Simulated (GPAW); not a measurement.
# BP (F-43m): refractive index against wavelength

The refractive index of BP (F-43m) below the direct gap (3.38 eV on the mesh) is read from one computed spectrum, n = √(Re ε).

Cell: a, b, c = 3.209, 3.209, 3.209 Å (primitive vectors), 2 atoms.

Method: GPAW 26.7.0, LDA, RPA, k-mesh 13×13×13, local fields up to 50 eV, Lorentzian half width 0.15 eV.

Launch of the response step: `OMP_NUM_THREADS=1 python df.py`. The run took 27 s, its band step included, on 1 thread of Arm Neoverse V1 (shared host).

```
wavelength (nm)  photon energy E (eV)       n
           1550                 0.800  3.0391
           1310                 0.946  3.0497
           1064                 1.165       ?
            850                 1.459  3.1031
            700                 1.771  3.1503
            633                 1.959  3.1852
            532                 2.331  3.2728
```

In the single-oscillator model n² − 1 = E₀E_d/(E₀² − E²), so 1/(n² − 1) = E₀/E_d − E²/(E₀E_d) is linear in E².

Working, on the rows shown:

| x = E² (eV²) | y = 1/(n² − 1) |
| --- | --- |
| 0.639837 | 0.121416 |
| 0.895757 | 0.120472 |
| 2.12762 | 0.115885 |
| 3.13716 | 0.112052 |
| 3.83641 | 0.109343 |
| 5.43137 | 0.102974 |

Means: x̄ = 2.678, ȳ = 0.11369. Σ(x − x̄)(y − ȳ) = -0.06434, Σ(x − x̄)² = 16.77. Slope = -0.06434 / 16.77 = -0.003837; intercept = ȳ − slope · x̄ = 0.12397. Turned back into n, the line misses the rows shown by at most 0.0022.

Question: Fill in the last column of the withheld row.

Answer: At x = 1.3578 the line gives y = 0.11876, that is 3.0693. The run gave 3.0692, so the interpolation is off by 0.0001, 0.0 % of the range in the table.

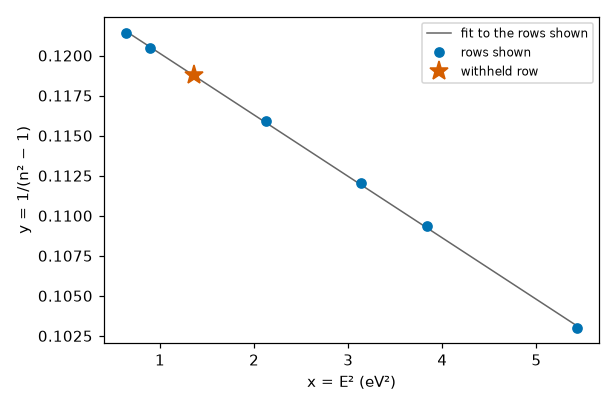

Refitted with all rows, the slope is -0.003838 and the intercept 0.12397. These give E₀ = √(intercept/−slope) = 5.68 eV and E_d = E₀/intercept = 45.8 eV; E₀ is 1.7 times the direct gap. The electronic limit at long wavelengths, without lattice vibrations, is n = √(1 + 1/intercept) = 3.011. Excitons are left out; LDA gaps are as a rule too small. The values come from a sum over the points of one k-mesh and carry its error, which grows as the direct gap shrinks. The local-field cutoff holds few shells of reciprocal vectors for this small cell, so ε∞ can read a few per cent high.

[Logs are printed without paths, hosts, clocks, repeated set-up lines and the standing remarks that a program may print on its own settings, such as how far it seeks lower states.]
